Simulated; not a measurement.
Single-point calculation, with input and output: MnRu

- system: MnRu (2 atoms in the cell)
- method: DFT, PBEsol, PAW with the program's default frozen-core files, scalar-relativistic, spin-polarised

The structure derives from a Materials Project entry. It belongs to a series of runs on one base structure; here: parallel moments, PAW files. Figures and captions count atoms from 1; the log counts them from 0 in places.

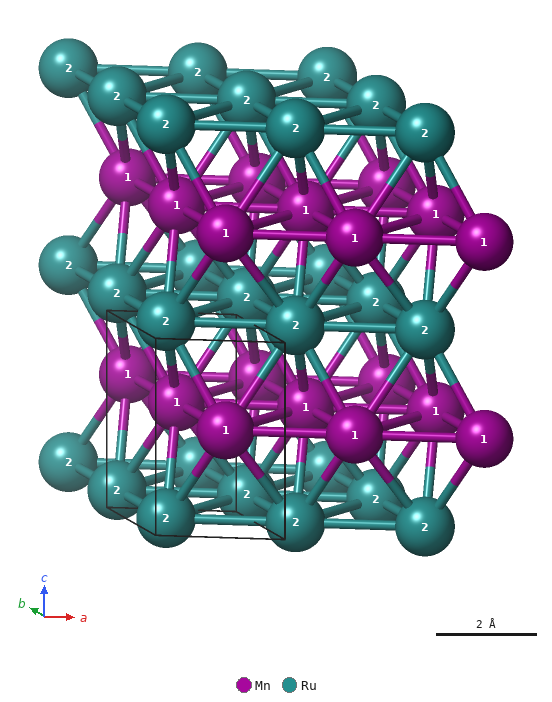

**Figure 1.** The structure as given in the input (ball-and-stick view of the cell of the calculation, repeated 3 × 3 × 2, seen slightly off an axis; atoms are numbered from 1 in the order of the input). Near neighbours in the crystal (not all of them lie inside the picture): Mn has 6 Mn at 2.63 Å and 6 Ru at 2.54 Å; Ru has 6 Mn at 2.54 Å and 6 Ru at 2.63 Å.

Input file
```yaml
crystal:
  lattice:
    - [2.6252191426, 0.0, 0.0]
    - [-1.3126095713, 2.273506468, 0.0]
    - [0.0, 0.0, 4.06550715]
  atoms:
    - { symbol: Mn, position: [0.6666666667, 0.3333333333, 0.5], spin: 4.0 }
    - { symbol: Ru, position: [0.3333333333, 0.6666666667, 0.0], spin: 1.5 }
magnetization:
  spin_polarized: true
kpoints:
  mp_grid: { grid: [13, 13, 7] }
scf:
  occupations: { method: fermi_dirac, width: 0.05 }
  lower_state_search: "off"
hamiltonian:
  xc: pbesol
  pseudopotentials: { kind: paw }
output:
  forces: true
  stress: true
  eigenvalues: true
  populations: true
```

Command:
```bash
dft run input.yaml --threads 1 --pin off --max-ram 3072MiB --backend cpu --events-out ev --progress --plain --runs-dir out
```

Output
```
Engine: dft, x86_64-unknown-linux-gnu
Pseudopotentials: kind: paw
Pseudopotential: Mn, paw, valence charge 15, recommended cutoff 420 eV (normal), Mn.paw
Pseudopotential: Ru, paw, valence charge 16, recommended cutoff 420 eV (normal), Ru.paw
Functional definition: PBEsol
  exchange = pbesol_x
  correlation = pbesol_c
Crystal: 2 atoms, lattice volume = 24.265 Å³
Basis set: ecut = 420 eV, 487 PW (Γ), exchange–correlation on 36×36×60 points (8 copies of the dense FFT grid, shifted against one another)
Bands: 23, of which v1, the nominal top of the filled ones, is band 16 counted from 1 (15 counted from 0)
Symmetry: 12 space group operations
Space group: P-6m2 (ITA 187), of the structure as read, at distance tolerance 2.9e-5 Å
Magnetic group: BNS 187.209 (UNI 1439), of the structure as read, at distance tolerance 2.9e-5 Å
k-points: 84 of 1183 (time reversal used)
Non-local potential: Mn, projectors of the file, l = 0: 3, l = 1: 2, l = 2: 3, l = 3: 1
Non-local potential: Ru, projectors of the file, l = 0: 3, l = 1: 2, l = 2: 2, l = 3: 1
PAW form: soft (Blöchl's): semilocal exchange-correlation on the pseudo side does not see the compensation charge
PAW frozen core: Mn, regenerated for the run's functional, and the local potential with it (the file was generated under x = pbe(κ = 0.804, μ = 0.2195149727645171), c = pbe(β = 0.06672455060314922))
PAW frozen core: Ru, regenerated for the run's functional, and the local potential with it (the file was generated under x = pbe(κ = 0.804, μ = 0.2195149727645171), c = pbe(β = 0.06672455060314922))
PAW one-centre angular grid: Mn, 590 points (default); XC on 64 Gauss nodes
PAW one-centre angular grid: Ru, 590 points (default); XC on 64 Gauss nodes
Initial density: superposition of atomic densities (chi_scale 0.1, normalization cell)
Starting moments: Σ|m| = 5.5 μB on 2 of 2 sites
Initial wavefunctions: pseudopotential atomic-orbital guess
Functional: x = pbesol(κ = 0.804, μ = 0.12345679012345678), c = pbesol(β = 0.046)
SCF iter   1: F=—  HF=-9686.080703 eV  |F-HF|=—  |Δ(HF+E_count)|=         —  Δρ=1.92e-1 (↑1.68e-1 ↓1.92e-1)  dr2=2.52e1  dr2_m=4.09e0  M=2.436 μB ∫|m|=2.460 μB  β_m=0.30  ethr=3.10e-3  ⟨swp⟩=4.4  Hψ=14773  notcnv=0
preconditioner: auto → none  [metal: Δε(μ)=0.005 eV  Ē_g=9.979 eV  σ=0.050 eV  W_gap=0.02  n_scr=8 (ndim 8)  ℏωp=29.2 eV  f_vac=0.000  D(μ)=3.04/eV (n_scr^D=36)  sad-step TF]
SCF iter   2: F=—  HF=-9685.017277 eV  |F-HF|=—  |Δ(HF+E_count)|=    1.06e0  Δρ=1.86e-1 (↑1.86e-1 ↓6.58e-2)  dr2=5.06e0  dr2_m=2.89e0  M=2.271 μB ∫|m|=2.298 μB  β_m=0.30  ethr=3.10e-3  ⟨swp⟩=3.6  Hψ=8884  notcnv=0  defer=295
SCF iter   3: F=—  HF=-9684.627434 eV  |F-HF|=—  |Δ(HF+E_count)|=   3.90e-1  Δρ=8.30e-2 (↑7.56e-2 ↓8.30e-2)  dr2=1.24e0  dr2_m=1.24e0  M=2.130 μB ∫|m|=2.259 μB  β_m=0.30  ethr=3.10e-3  ⟨swp⟩=2.9  Hψ=8429  notcnv=0  defer=261
SCF iter   4: F=—  HF=-9684.700604 eV  |F-HF|=—  |Δ(HF+E_count)|=   7.32e-2  Δρ=6.27e-2 (↑6.27e-2 ↓5.69e-2)  dr2=1.14e-1  dr2_m=7.71e-1  M=2.044 μB ∫|m|=2.195 μB  β_m=0.30  ethr=3.10e-3  ⟨swp⟩=2.0  Hψ=5213  notcnv=0  defer=253
SCF iter   5: F=—  HF=-9684.813115 eV  |F-HF|=—  |Δ(HF+E_count)|=   1.13e-1  Δρ=5.81e-2 (↑5.18e-2 ↓5.81e-2)  dr2=1.66e-1  dr2_m=6.52e-1  M=1.762 μB ∫|m|=2.031 μB  β_m=0.30  ethr=3.66e-4  ⟨swp⟩=2.6  Hψ=6215  notcnv=0  defer=256
SCF iter   6: F=—  HF=-9684.883048 eV  |F-HF|=—  |Δ(HF+E_count)|=   6.99e-2  Δρ=4.91e-2 (↑4.91e-2 ↓4.73e-2)  dr2=1.11e-3  dr2_m=5.17e-1  M=1.594 μB ∫|m|=1.912 μB  β_m=0.30  ethr=3.66e-4  ⟨swp⟩=2.0  Hψ=4602  notcnv=0  defer=256
SCF iter   7: F=—  HF=-9684.942974 eV  |F-HF|=—  |Δ(HF+E_count)|=   5.99e-2  Δρ=4.43e-2 (↑4.43e-2 ↓4.35e-2)  dr2=1.26e-3  dr2_m=4.28e-1  M=1.425 μB ∫|m|=1.799 μB  β_m=0.30  ethr=3.58e-6  ⟨swp⟩=2.1  Hψ=6434  notcnv=0  defer=254
SCF iter   8: F=—  HF=-9684.991302 eV  |F-HF|=—  |Δ(HF+E_count)|=   4.83e-2  Δρ=3.98e-2 (↑3.95e-2 ↓3.98e-2)  dr2=2.78e-3  dr2_m=3.49e-1  M=1.283 μB ∫|m|=1.701 μB  β_m=0.30  ethr=3.58e-6  ⟨swp⟩=2.4  Hψ=6736  notcnv=0  defer=253
SCF iter   9: F=—  HF=-9685.030537 eV  |F-HF|=—  |Δ(HF+E_count)|=   3.92e-2  Δρ=3.92e-2 (↑3.92e-2 ↓3.67e-2)  dr2=1.45e-3  dr2_m=3.20e-1  M=1.129 μB ∫|m|=1.584 μB  β_m=0.30  ethr=3.58e-6  ⟨swp⟩=2.1  Hψ=6255  notcnv=0  defer=251
Mixer restart at iter 9: flushing history
spin-set hold released at iteration 9 (site moments contracting): the magnetisation degrees of freedom join the quasi-Newton model from the next iteration; the mixer history was flushed
SCF iter  10: F=—  HF=-9685.064845 eV  |F-HF|=—  |Δ(HF+E_count)|=   3.43e-2  Δρ=3.56e-2 (↑3.48e-2 ↓3.56e-2)  dr2=4.23e-3  dr2_m=2.75e-1  M=0.999 μB ∫|m|=1.483 μB  β_m=0.32  ethr=3.58e-6  ⟨swp⟩=1.6  Hψ=5493  notcnv=0  defer=248
SCF iter  11: F=—  HF=-9685.432697 eV  |F-HF|=—  |Δ(HF+E_count)|=   3.68e-1  Δρ=8.17e-2 (↑8.17e-2 ↓3.54e-2)  dr2=4.78e0  dr2_m=1.63e-1  M=0.726 μB ∫|m|=1.091 μB  β_m=0.07  ethr=3.58e-6  ⟨swp⟩=3.3  Hψ=9378  notcnv=0  defer=236  recentre
SCF iter  12: F=—  HF=-9685.136036 eV  |F-HF|=—  |Δ(HF+E_count)|=   2.97e-1  Δρ=2.60e-2 (↑2.60e-2 ↓2.55e-2)  dr2=2.96e-4  dr2_m=1.47e-1  M=0.751 μB ∫|m|=1.240 μB  β_m=0.30  ethr=3.58e-6  ⟨swp⟩=2.9  Hψ=9338  notcnv=0  defer=241
SCF iter  13: F=—  HF=-9685.204310 eV  |F-HF|=—  |Δ(HF+E_count)|=   6.83e-2  Δρ=1.16e-2 (↑1.07e-2 ↓1.16e-2)  dr2=2.23e-3  dr2_m=2.64e-2  M=0.398 μB ∫|m|=0.745 μB  β_m=0.65  ethr=9.55e-7  ⟨swp⟩=3.1  Hψ=8372  notcnv=0  defer=238
SCF iter  14: F=—  HF=-9685.225319 eV  |F-HF|=—  |Δ(HF+E_count)|=   2.10e-2  Δρ=6.28e-3 (↑5.50e-3 ↓6.28e-3)  dr2=2.38e-3  dr2_m=6.42e-3  M=0.176 μB ∫|m|=0.349 μB  β_m=0.62  ethr=9.55e-7  ⟨swp⟩=2.8  Hψ=8238  notcnv=0  defer=233
SCF iter  15: F=—  HF=-9685.230020 eV  |F-HF|=—  |Δ(HF+E_count)|=   4.70e-3  Δρ=2.85e-3 (↑2.85e-3 ↓2.50e-3)  dr2=3.48e-4  dr2_m=1.53e-3  M=0.065 μB ∫|m|=0.131 μB  β_m=0.75  ethr=9.55e-7  ⟨swp⟩=2.2  Hψ=7987  notcnv=0  defer=251
SCF iter  16: F=—  HF=-9685.231244 eV  |F-HF|=—  |Δ(HF+E_count)|=   1.22e-3  Δρ=1.51e-3 (↑1.51e-3 ↓7.90e-4)  dr2=7.26e-4  dr2_m=1.63e-4  M=-0.010 μB ∫|m|=0.012 μB  β_m=0.67  ethr=9.55e-7  ⟨swp⟩=2.2  Hψ=6677  notcnv=0  defer=249
SCF iter  17: F=—  HF=-9685.231119 eV  |F-HF|=—  |Δ(HF+E_count)|=   1.25e-4  Δρ=5.67e-4 (↑5.67e-4 ↓4.47e-4)  dr2=4.87e-5  dr2_m=4.66e-5  M=-0.007 μB ∫|m|=0.013 μB  β_m=0.71  ethr=9.55e-7  ⟨swp⟩=2.1  Hψ=6577  notcnv=0  defer=245
SCF iter  18: F=—  HF=-9685.231135 eV  |F-HF|=—  |Δ(HF+E_count)|=   1.59e-5  Δρ=1.54e-4 (↑1.44e-4 ↓1.54e-4)  dr2=6.10e-6  dr2_m=2.18e-6  M=-0.000 μB ∫|m|=0.003 μB  β_m=0.66  ethr=1.57e-7  ⟨swp⟩=2.2  Hψ=5203  notcnv=0  defer=245
SCF iter  19: F=—  HF=-9685.231134 eV  |F-HF|=—  |Δ(HF+E_count)|=   5.56e-7  Δρ=1.00e-4 (↑1.00e-4 ↓7.22e-5)  dr2=2.63e-6  dr2_m=8.55e-7  M=0.001 μB ∫|m|=0.001 μB  β_m=0.83  ethr=1.97e-8  ⟨swp⟩=2.2  Hψ=5204  notcnv=0  defer=245
SCF iter  20: F=—  HF=-9685.231137 eV  |F-HF|=—  |Δ(HF+E_count)|=   3.36e-6  Δρ=2.36e-4 (↑1.98e-4 ↓2.36e-4)  dr2=6.54e-5  dr2_m=2.92e-7  M=0.001 μB ∫|m|=0.001 μB  β_m=0.49  ethr=8.48e-9  ⟨swp⟩=2.0  Hψ=5760  notcnv=0  defer=245  recentre
SCF iter  21: F=—  HF=-9685.231134 eV  |F-HF|=—  |Δ(HF+E_count)|=   3.29e-6  Δρ=2.09e-5 (↑1.65e-5 ↓2.09e-5)  dr2=1.36e-7  dr2_m=5.31e-8  M=-0.000 μB ∫|m|=0.001 μB  β_m=0.58  ethr=8.48e-9  ⟨swp⟩=2.2  Hψ=4874  notcnv=0  defer=245
iter 22 did not close the SCF: its close was put off for a magnetic moment that had not settled (scf_convergence_deferred on its scf_iter line)
SCF iter  22: F=-9685.231134 eV  HF=-9685.231134 eV  |F-HF|=1.33e-9  |Δ(HF+E_count)|=   2.90e-8  Δρ=5.40e-6 (↑5.36e-6 ↓5.40e-6)  dr2=1.20e-9  dr2_m=5.69e-9  M=-0.000 μB ∫|m|=0.000 μB  β_m=0.70  ethr=3.23e-10  ⟨swp⟩=8.1  Hψ=14400  notcnv=0
iter 23 did not close the SCF: its close was put off for a magnetic moment that had not settled (scf_convergence_deferred on its scf_iter line)
SCF iter  23: F=-9685.231134 eV  HF=-9685.231134 eV  |F-HF|=7.46e-11  |Δ(HF+E_count)|=   4.82e-9  Δρ=1.03e-6 (↑9.27e-7 ↓1.03e-6)  dr2=7.44e-11  dr2_m=1.60e-10  M=-0.000 μB ∫|m|=0.000 μB  β_m=0.81  ethr=3.86e-12  ⟨swp⟩=1.3  Hψ=10814  notcnv=0
SCF iter  24: F=-9685.231134 eV  HF=-9685.231134 eV  |F-HF|=9.09e-11  |Δ(HF+E_count)|=  1.64e-10  Δρ=3.66e-7 (↑3.66e-7 ↓3.43e-7)  dr2=1.05e-10  dr2_m=6.12e-12  M=-0.000 μB ∫|m|=0.000 μB  ethr=1.00e-12  ⟨swp⟩=1.0  Hψ=9375  notcnv=0
WARN: the starting moments were not kept: the SCF closed with an absolute magnetisation of 4.1e-6 μB, where they sum to 5.5 μB in size (2 sites). That is at most 0.1 of that sum. Measured as dr2_m measures the in/out step, that magnetisation stands 5.1e-12 eV from none, at or under the dr2_threshold of 1.0e-7 eV: it is no larger than a step whose dr2_m would equal this threshold. The system may hold no moment; this SCF shows only that its start led to no more than that. To try another start: raise the starting moments (crystal.atoms[].spin, magnetization.per_species, magnetization.initial_magnetization, or on a non-collinear deck that types none of these the spinor_matrix: blocks that start its atoms; where the total moment is fixed, keep their sum and leave initial_magnetization as it is; typed ones take the place of any that the run laid by itself, positive ones on a crystal's lanthanoids without a Hubbard term where scf.initial_density.shell_occupations: [] is typed) or, if the notice of its spin-set hold's release reads "site moments contracting" or "site moments show no strong build", lengthen the hold (scf.mixing.spin_hold: { on: { confirm: 4 } }). Each may lead to a state that holds a moment. A second SCF, from the converged charge density, with the starting moments and any scf.initial_density.shell_occupations laid on it anew, would have followed, and was not run: the deck does not ask for one (magnetization.retry_lost_moments is false, the default). To let it run, set magnetization.retry_lost_moments: true and run the deck again, where that key's refused combinations let it; where memory then withholds it, that run's warning says so.
SCF 1 converged in 24 iterations: F = -9685.231134 eV  dr2 = 1.05e-10
  greatest PAW one-centre occupation: 1.000 electrons in one spin orbital (limit 2), on the Mn atom at site 0 (counted from 0), in its partial waves of l = 0
```

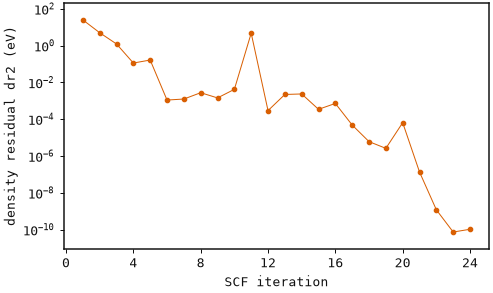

**Figure 2.** Convergence of the self-consistent field: density residual dr2 against the SCF iteration. The residual falls unevenly and jumps up by a factor of two or more 6 times on the way down.

```
SCF converged after 24 iterations
Magnetization: -0.0000 μB (15.5000 up, 15.5000 down)
Absolute magnetization: 0.0000 μB (∫|ρ↑−ρ↓|, with the PAW one-centre terms)
Spin contamination: 0.0000 ħ² per cell (⟨S²⟩ above its minimum at these occupations)
Per-site moments (μB) at R_I (Å): [(-1.7420416897098095e-6, 1.0459413651504452), (1.6348941394569205e-6, 1.0459413651504452)]
Free energy (F): -9685.231134 eV
Harris-Foulkes:  -9685.231134 eV  (|F-HF|=9.09e-11)
Internal energy: -9685.215438 eV  (E = F + TS)
E sigma→0 (E₀):  -9685.223286 eV
Entropy (-TS):   -0.015696 eV (-7.848 meV/atom)
Fermi energy:    21.973842 eV
--- Per-component energies (eV) ---
  E_band       = -207.229096
  E_kinetic    = 823.617768
  E_local      = -2833.144159  (includes V_loc(G=0)·N_el)
  E_nonlocal   = 582.947199
  E_hartree    = 1060.705539
  E_xc         = -304.920183
  E_vxc        = -387.212404  (∫ρ·V_xc dr)
  E_paw        = -4666.335982  (= ΣΔE_a)
  E_vpaw       = -514.848351  (= ΣTr[D̂ρ^β])
  E_aug_tail   = -0.000198  (compensation charges beyond the density's cutoff)
  E_ewald      = -4348.508367
  E_core_change = 0.422946  (= ΣΔE_core)
  E_smearing   = -0.015696  (= −TS)
  E_closure    = 0.000000  (closes the sum)
  Σ components = -9685.231134   (vs F -9685.231134, Δ=0.00e0)
--- Forces (eV/Å), atoms counted from 1 ---
  atom   1  Mn     0.00000000    -0.00000000    -0.00000000
  atom   2  Ru    -0.00000000    -0.00000000     0.00000000
  max |Σ_I F_I| component: 5.78e-17 eV/Å
--- Stress (GPa, compression-positive) ---
       -4.896618      -0.000000      -0.000000
       -0.000000      -4.896618      -0.000000
       -0.000000      -0.000000      -3.564817
  P = ⅓ Tr σ = -4.4527 GPa (-44.527 kbar)
--- Band table (eV; the first three rows and the last of 168) ---
  k-point 0 ↑: bands = ["-56.9244", "-50.8914", "-25.8855", "-25.5944", "-25.5944", "-20.8405", "-20.3773", "-20.3773", "13.8162", "16.2500", "19.6150", "19.6150", "20.7714", "21.1984", "21.1984", "21.2546", "21.2546", "23.3616", "23.4430", "23.4430", "32.3246", "37.8801", "42.3333"]
  k-point 1 ↑: bands = ["-56.9242", "-50.8919", "-25.8774", "-25.5942", "-25.5942", "-20.8529", "-20.3775", "-20.3775", "14.0473", "16.3063", "19.5401", "19.5401", "20.6550", "20.9728", "20.9728", "21.5786", "21.5786", "22.6485", "23.4572", "23.4572", "33.2547", "37.7295", "41.5765"]
  k-point 2 ↑: bands = ["-56.9237", "-50.8930", "-25.8589", "-25.5938", "-25.5938", "-20.8809", "-20.3781", "-20.3781", "14.6804", "16.4277", "19.4170", "19.4170", "20.2597", "20.7018", "20.7018", "21.3199", "22.1036", "22.1036", "23.4087", "23.4087", "35.2348", "37.5237", "40.7300"]
  k-point 83 ↓: bands = ["-56.8651", "-50.7194", "-25.8615", "-25.8065", "-25.8053", "-21.1340", "-20.9895", "-20.7132", "17.3925", "18.1644", "18.3836", "18.7528", "19.3215", "20.4193", "21.4079", "21.8305", "23.3021", "23.5973", "28.3004", "30.3041", "31.4131", "33.2574", "33.6737"]
--- Löwdin populations: 2 sites ---
  site symbol       q [e]    m [muB]
     0     Mn     14.7403    -0.0000
     1     Ru     16.0133     0.0000
  spilling = 0.007948 (of n_electrons = 31.000000)
```

Summary

| quantity | value |
| --- | --- |
| outcome | converged |
| space group (tolerance 0.01 Å) | P-6m2 (187) |
| electrons treated | 31 |
| free energy | −9685.2311 eV |
| Fermi energy | 21.974 eV |
| net moment of the cell | 0.00 μB |
| integrated absolute moment | 0.00 μB |
| pressure | −4.45 GPa |
| largest force (length of the vector) | under 0.001 eV/Å |
| hardware | 1 thread of AMD EPYC (Zen 3), 64 GiB of memory available, shared host |
| wall time | 21 s |
| peak memory | 0.42 GiB |

Warnings of the run: some starting moments were not kept.
